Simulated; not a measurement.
**Run report: TlBr, single-point calculation**

The run: single-point calculation of TlBr (2 atoms in the cell). Method and program: DFT, PBEsol, all-electron LAPW, Dirac equation with spin-orbit coupling; levels at fixed fractional wave vectors of a strained or displaced cell.

The structure derives from an entry of the Crystallography Open Database. It belongs to a series of runs on one base structure; here: film at in-plane strain -0.005. Figures and captions count atoms from 1; the log counts them from 0 in places.

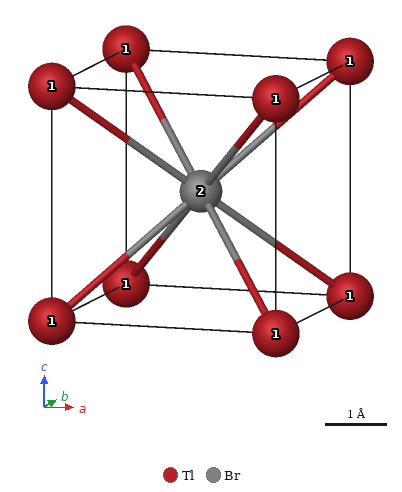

The structure as given in the input (ball-and-stick view of the cell of the calculation, seen slightly off an axis; atoms are numbered from 1 in the order of the input).

## Summary

| quantity | value |
| --- | --- |
| outcome | converged |
| space group (tolerance 0.01 Å) | P4/mmm (123) |
| electrons in bands (core shells apart) | 60 |
| free energy | −622681.2558 eV |
| Fermi energy | 9.413 eV |
| gap on the k-point mesh | 0.87 eV |
| net moment of the cell | 0.00 μB |
| integrated absolute moment | 0.00 μB |
| pressure | −0.03 GPa |
| largest force (length of the vector) | under 0.001 eV/Å |
| hardware | 1 thread of Arm Neoverse V2, 24 GiB of memory available, shared host |
| wall time | 2.3 min |
| peak memory | 0.57 GiB |

## Input
```yaml
crystal:
  lattice:
    - [3.89495994939, 0.0, 0.0]
    - [0.0, 3.89495994939, 0.0]
    - [0.0, 0.0, 3.92943725075]
  atoms:
    - { symbol: Tl, position: [0.0, 0.0, 0.0] }
    - { symbol: Br, position: [0.5, 0.5, 0.5] }
kpoints:
  mp_grid: { grid: [6, 6, 6] }
scf:
  occupations: { method: fixed }
  convergence: { dr2_threshold: 1.0e-10 }
hamiltonian:
  xc: pbesol
  pseudopotentials: { kind: all_electron, lapw: { basis_error: 0.0005 } }
magnetization:
  noncollinear: true
  spin_orbit: true
output:
  forces: true
  stress: true
  eigenstates:
    kpoints:
      - [0.0, 0.0, 0.0]
      - [0.5, 0.5, 0.5]
      - [0.0, 0.0, 0.5]
      - [0.0, 0.5, 0.0]
      - [0.5, 0.0, 0.0]
      - [-0.184837496, -0.184837495, -0.184837495]
      - [-0.184837496, -0.184837495, 0.184837495]
      - [-0.184837496, 0.184837495, -0.184837495]
      - [-0.184837496, 0.184837495, 0.184837495]
      - [-0.5, -0.5, 0.0]
      - [-0.5, 0.0, -0.5]
      - [0.0, -0.5, -0.5]
  eigenvalues: true
```

Command:
```bash
dft run input.yaml --threads 1 --pin off --max-ram 3072MiB --backend cpu --events-out ev --progress --plain --runs-dir out
```

## Output
```
LAPW: plane waves up to 6.376 Å⁻¹, error target 5.0e-4 eV per atom; Dirac's equation on spinors; Br in spheres of 1.571 Å, 25 of its electrons in bands; Tl in spheres of 1.812 Å, 35 of its electrons in bands (how accurate: hamiltonian.pseudopotentials.lapw.basis_error, Limitations)
Engine: dft, aarch64-unknown-linux-gnu
Pseudopotentials: kind: all_electron
Pseudopotential: Tl, LAPW, valence charge 35, lapw/all_electron/dirac/gaussian/Tl, Dirac's equation, gaussian nucleus
Pseudopotential: Br, LAPW, valence charge 25, lapw/all_electron/dirac/gaussian/Br, Dirac's equation, gaussian nucleus
Functional definition: PBEsol
  exchange = pbesol_x
  correlation = pbesol_c
davidson cushion auto → on  (no smearing: the cushion is to keep the highest requested band from converging to the state above it; pin scf.eigensolver.cushion to override)
non-collinear run that drives no moment, with spin-orbit: no starting moment large enough to seed its density (crystal.atoms[].spin), no starting occupations that ask for one, no magnetisation constraint and no magnetic field, so the semilocal B_xc is pinned to zero
Crystal: 2 atoms, lattice volume = 59.612 Å³
Basis set: ecut = 154.87729683431243 eV, 251 PW (Γ), exchange–correlation at level 2
Bands: 72, of which v1, the nominal top of the filled ones, is band 60 counted from 1 (59 counted from 0)
Symmetry: 16 space group operations + 16 with time reversal
Magnetic group: BNS 123.340 (UNI 1000), of the structure as read, at distance tolerance 3.9e-5 Å
k-points: 40 of 216
Non-local potential: Tl, projectors of the file, none
Non-local potential: Br, projectors of the file, none
Initial density: superposition of atomic densities (chi_scale 0.1, normalization cell, long waves kept (reshape's long-wave potential 0.00 eV rms))
Initial wavefunctions: plane waves of lowest kinetic energy (no species holds an atomic orbital)
Functional: x = pbesol(κ = 0.804, μ = 0.12345679012345678), c = pbesol(β = 0.046)
iter 1 solved again at ethr=6.23e-4 eV; its pass at ethr=1.00e-1 eV (dr2=3.74e-1 eV) is discarded
SCF iter   1: F=—  HF=-622681.455228 eV  |F-HF|=—  |Δ(HF+E_count)|=         —  Δρ=1.48e-2  dr2=3.74e-1  dr2_m=0.00e0 (ungated)  ethr=6.23e-4  |M|=0.00e0 ∫|m|=0.00e0 μB  β_m=0.30  ⟨swp⟩=2.7  Hψ=17419  notcnv=0
preconditioner: auto → Resta (q_TF=auto, 2.731 Å⁻¹)  ε∞=3.2  [insulator: Δε(μ)=1.328 eV  Ē_g=14.646 eV  n_scr=18 (ndim 8)  ℏωp=21.5 eV  f_vac=0.105  ε∞_Penn≈3.2]
spin=Noncollinear: Resta preconditioning applied to the charge; magnetization (m_x, m_y, m_z) channels mix plain (no charge-response kernel on spin).
SCF iter   2: F=—  HF=-622681.313769 eV  |F-HF|=—  |Δ(HF+E_count)|=   1.41e-1  Δρ=9.65e-3  dr2=1.66e-1  dr2_m=0.00e0 (ungated)  ethr=6.23e-4  |M|=0.00e0 ∫|m|=0.00e0 μB  β_m=0.44  ⟨swp⟩=2.0  Hψ=9000  notcnv=0
SCF iter   3: F=—  HF=-622681.257310 eV  |F-HF|=—  |Δ(HF+E_count)|=   5.65e-2  Δρ=4.02e-3  dr2=3.05e-2  dr2_m=0.00e0 (ungated)  ethr=2.76e-4  |M|=0.00e0 ∫|m|=0.00e0 μB  β_m=0.65  ⟨swp⟩=2.1  Hψ=8379  notcnv=0  defer=2
iter 4 solved again at ethr=2.99e-6 eV; its pass at ethr=5.09e-5 eV (dr2=1.80e-3 eV) is discarded
SCF iter   4: F=—  HF=-622681.255826 eV  |F-HF|=—  |Δ(HF+E_count)|=         —  Δρ=1.02e-3  dr2=1.80e-3  dr2_m=0.00e0 (ungated)  ethr=2.99e-6  |M|=0.00e0 ∫|m|=0.00e0 μB  β_m=0.66  ⟨swp⟩=2.0  Hψ=15362  notcnv=0
the basis was enlarged: its passes take 1.1 MiB over the memory plan, 1 of 1 planned eigensolver slots
SCF iter   5: F=—  HF=-622681.255760 eV  |F-HF|=—  |Δ(HF+E_count)|=   6.61e-5  Δρ=2.65e-4  dr2=5.51e-5  dr2_m=0.00e0 (ungated)  ethr=2.99e-6  |M|=0.00e0 ∫|m|=0.00e0 μB  β_m=0.68  ⟨swp⟩=2.4  Hψ=9030  notcnv=0
SCF iter   6: F=—  HF=-622681.255780 eV  |F-HF|=—  |Δ(HF+E_count)|=   2.06e-5  Δρ=1.07e-4  dr2=7.16e-6  dr2_m=0.00e0 (ungated)  ethr=9.18e-8  |M|=0.00e0 ∫|m|=0.00e0 μB  β_m=0.62  ⟨swp⟩=3.0  Hψ=9508  notcnv=0
SCF iter   7: F=—  HF=-622681.255775 eV  |F-HF|=—  |Δ(HF+E_count)|=   5.70e-6  Δρ=5.69e-5  dr2=2.29e-6  dr2_m=0.00e0 (ungated)  ethr=1.19e-8  |M|=0.00e0 ∫|m|=0.00e0 μB  β_m=0.81  ⟨swp⟩=3.0  Hψ=9557  notcnv=0
SCF iter   8: F=—  HF=-622681.255776 eV  |F-HF|=—  |Δ(HF+E_count)|=   1.67e-6  Δρ=1.41e-5  dr2=2.55e-7  dr2_m=0.00e0 (ungated)  ethr=3.82e-9  |M|=0.00e0 ∫|m|=0.00e0 μB  β_m=0.85  ⟨swp⟩=3.0  Hψ=9663  notcnv=0
SCF iter   9: F=—  HF=-622681.255776 eV  |F-HF|=—  |Δ(HF+E_count)|=   4.26e-8  Δρ=3.27e-6  dr2=9.01e-9  dr2_m=0.00e0 (ungated)  ethr=4.25e-10  |M|=0.00e0 ∫|m|=0.00e0 μB  β_m=0.80  ⟨swp⟩=3.0  Hψ=9624  notcnv=0
SCF iter  10: F=—  HF=-622681.255776 eV  |F-HF|=—  |Δ(HF+E_count)|=   1.16e-9  Δρ=1.57e-6  dr2=2.13e-9  dr2_m=0.00e0 (ungated)  ethr=1.50e-11  |M|=0.00e0 ∫|m|=0.00e0 μB  β_m=0.89  ⟨swp⟩=3.0  Hψ=9448  notcnv=0
SCF iter  11: F=—  HF=-622681.255776 eV  |F-HF|=—  |Δ(HF+E_count)|=   1.16e-9  Δρ=6.29e-7  dr2=2.48e-10  dr2_m=0.00e0 (ungated)  ethr=1.12e-11 (applied; sched 3.56e-12)  |M|=0.00e0 ∫|m|=0.00e0 μB  β_m=0.90  ⟨swp⟩=2.2  Hψ=9017  notcnv=0
SCF iter  12: F=-622681.255776 eV  HF=-622681.255776 eV  |F-HF|=6.98e-10  |Δ(HF+E_count)|=   2.56e-9  Δρ=1.81e-7  dr2=3.44e-11  dr2_m=0.00e0 (ungated)  ethr=1.11e-11 (applied; sched 1.00e-12)  |M|=0.00e0 ∫|m|=0.00e0 μB  ⟨swp⟩=2.0  Hψ=9000  notcnv=0
SCF 1 converged in 12 iterations: F = -622681.255776 eV  dr2 = 3.44e-11
```

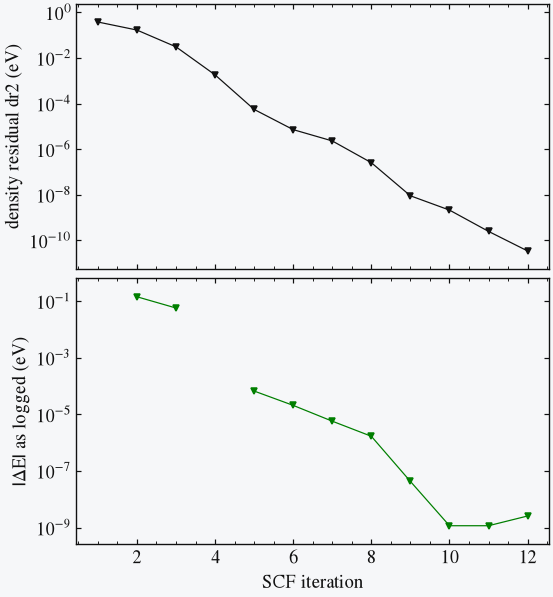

Convergence of the self-consistent field: density residual dr2 and size of the energy change against the SCF iteration. The residual falls at every step.

```
NSCF: frozen V_eff on 12 k-points
SCF converged after 12 iterations
Magnetization: |M| = 0.0000 μB,  M = (+0.0000, +0.0000, +0.0000) μB
Absolute magnetization: 0.0000 μB (∫|m|)
  site 0: m = (+0.0000, +0.0000, +0.0000) μB, |m| = 0.0000 μB  (R = 1.81 Å)
  site 1: m = (+0.0000, +0.0000, +0.0000) μB, |m| = 0.0000 μB  (R = 1.57 Å)
Free energy (F): -622681.255776 eV
Harris-Foulkes:  -622681.255776 eV  (|F-HF|=6.98e-10)
Internal energy: -622681.255776 eV  (E = F + TS)
E sigma→0 (E₀):  -622681.255776 eV
Fermi energy:    9.412507 eV
--- Per-component energies (eV) ---
  E_band       = -3839.056787
  E_kinetic    = 711450.195332
  E_xc         = -12706.234543
  E_electrostatic = -1321425.216565  (all electrons and nuclei)
  E_smearing   = -0.000000  (= −TS)
  E_closure    = 0.000000  (closes the sum)
  E_atoms      = -622675.286020  (free atoms, spherical and without spin; not in F)
  Σ components = -622681.255776   (vs F -622681.255776, Δ=0.00e0)
  Basis errors (estimates in eV, not in F): energy 1.7e-4 per atom: plane waves 1.5e-4 (7.3e-5 summed), levels above the bands 0.0e0, relativity 5.0e-8, radial functions 2.1e-5, core shells 8.7e-10; eigenvalues (radial functions only) 1.5e-5; not estimated: angular momenta, meshes, grids; target (lapw.basis_error) 5.0e-4; muffin-tin radii Br 1.571 Å, Tl 1.812 Å
--- Forces (eV/Å), atoms counted from 1 ---
  atom   1  Tl     0.00000000     0.00000000     0.00000000
  atom   2  Br     0.00000000     0.00000000     0.00000000
  max |Σ_I F_I| component: 1.82e-27 eV/Å
--- Stress (GPa, compression-positive) ---
        0.039620       0.000000       0.000000
        0.000000       0.039620       0.000000
        0.000000       0.000000      -0.176866
  P = ⅓ Tr σ = -0.0325 GPa (-0.325 kbar)
--- Band table (eV; the first three rows and the last of 40) ---
  k-point 0: bands = ["-221.2592", "-221.2592", "-161.5422", "-161.5422", "-154.7093", "-154.7093", "-154.7079", "-154.7079", "-115.7066", "-115.7066", "-101.4216", "-101.4216", "-101.4215", "-101.4215", "-101.4199", "-101.4199", "-96.8221", "-96.8221", "-96.8212", "-96.8212", "-96.8211", "-96.8211", "-96.8196", "-96.8196", "-76.0628", "-76.0628", "-55.7740", "-55.7740", "-55.7727", "-55.7727", "-51.0690", "-51.0690", "-51.0675", "-51.0675", "-49.9841", "-49.9841", "-49.9837", "-49.9837", "-49.9823", "-49.9823", "-4.7799", "-4.7799", "-1.9988", "-1.9988", "-1.9950", "-1.9950", "0.1469", "0.1469", "0.1524", "0.1524", "0.2908", "0.2908", "4.5334", "4.5334", "7.3678", "7.3678", "7.9196", "7.9196", "7.9672", "7.9672", "15.1283", "15.1283", "16.0365", "16.0365", "16.1058", "16.1058", "17.3000", "17.3000", "17.3588", "17.3588", "20.9239", "20.9239"]
  k-point 1: bands = ["-221.2592", "-221.2592", "-161.5422", "-161.5422", "-154.7093", "-154.7093", "-154.7079", "-154.7079", "-115.7066", "-115.7066", "-101.4216", "-101.4216", "-101.4215", "-101.4215", "-101.4199", "-101.4199", "-96.8221", "-96.8221", "-96.8212", "-96.8212", "-96.8211", "-96.8211", "-96.8196", "-96.8196", "-76.0628", "-76.0628", "-55.7740", "-55.7740", "-55.7729", "-55.7729", "-51.0690", "-51.0690", "-51.0675", "-51.0675", "-49.9841", "-49.9841", "-49.9837", "-49.9837", "-49.9823", "-49.9823", "-4.7143", "-4.7143", "-1.9998", "-1.9998", "-1.9888", "-1.9888", "0.1461", "0.1461", "0.1655", "0.1655", "0.2768", "0.2768", "4.2189", "4.2189", "7.5537", "7.5537", "8.0964", "8.0964", "8.1027", "8.1027", "14.0381", "14.0381", "15.7927", "15.7927", "16.2677", "16.2677", "16.8532", "16.8532", "17.7198", "17.7198", "22.2234", "22.2234"]
  k-point 2: bands = ["-221.2592", "-221.2592", "-161.5422", "-161.5422", "-154.7093", "-154.7093", "-154.7079", "-154.7079", "-115.7066", "-115.7066", "-101.4216", "-101.4216", "-101.4215", "-101.4215", "-101.4199", "-101.4199", "-96.8221", "-96.8221", "-96.8212", "-96.8212", "-96.8211", "-96.8211", "-96.8196", "-96.8196", "-76.0628", "-76.0628", "-55.7739", "-55.7739", "-55.7731", "-55.7731", "-51.0690", "-51.0690", "-51.0675", "-51.0675", "-49.9841", "-49.9841", "-49.9837", "-49.9837", "-49.9823", "-49.9823", "-4.5755", "-4.5755", "-2.0019", "-2.0019", "-1.9789", "-1.9789", "0.1411", "0.1411", "0.1895", "0.1895", "0.2529", "0.2529", "3.6547", "3.6547", "7.9326", "7.9326", "8.3771", "8.3771", "8.7002", "8.7002", "12.0692", "12.0692", "14.8665", "14.8665", "15.9257", "15.9257", "16.6964", "16.6964", "20.0693", "20.0693", "20.4756", "20.4756"]
  k-point 39: bands = ["-221.2592", "-221.2592", "-161.5422", "-161.5422", "-154.7093", "-154.7093", "-154.7079", "-154.7079", "-115.7066", "-115.7066", "-101.4216", "-101.4216", "-101.4215", "-101.4215", "-101.4199", "-101.4199", "-96.8221", "-96.8221", "-96.8212", "-96.8212", "-96.8211", "-96.8211", "-96.8196", "-96.8196", "-76.0629", "-76.0629", "-55.7747", "-55.7747", "-55.7734", "-55.7734", "-51.0690", "-51.0690", "-51.0675", "-51.0675", "-49.9841", "-49.9841", "-49.9837", "-49.9837", "-49.9822", "-49.9822", "-4.1337", "-4.1337", "-1.9844", "-1.9844", "-1.9830", "-1.9830", "0.0708", "0.0708", "0.2599", "0.2599", "0.2606", "0.2606", "6.6345", "6.6345", "6.8758", "6.8758", "7.2217", "7.2217", "7.2407", "7.2407", "10.2791", "10.2791", "11.4586", "11.4586", "11.4928", "11.4928", "22.1453", "22.1453", "22.3843", "22.3843", "22.4678", "22.4678"]
```

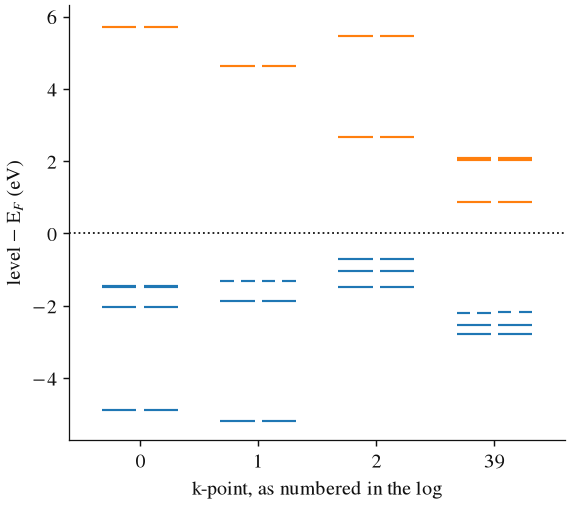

Kohn–Sham levels near the Fermi level (dotted) at the few k-points that the log prints; levels within 0.02 eV of each other stand side by side. Among these points the highest filled and lowest empty levels are 1.58 eV apart; the gap on the full mesh, 0.87 eV, has an edge at a point that isn't printed.
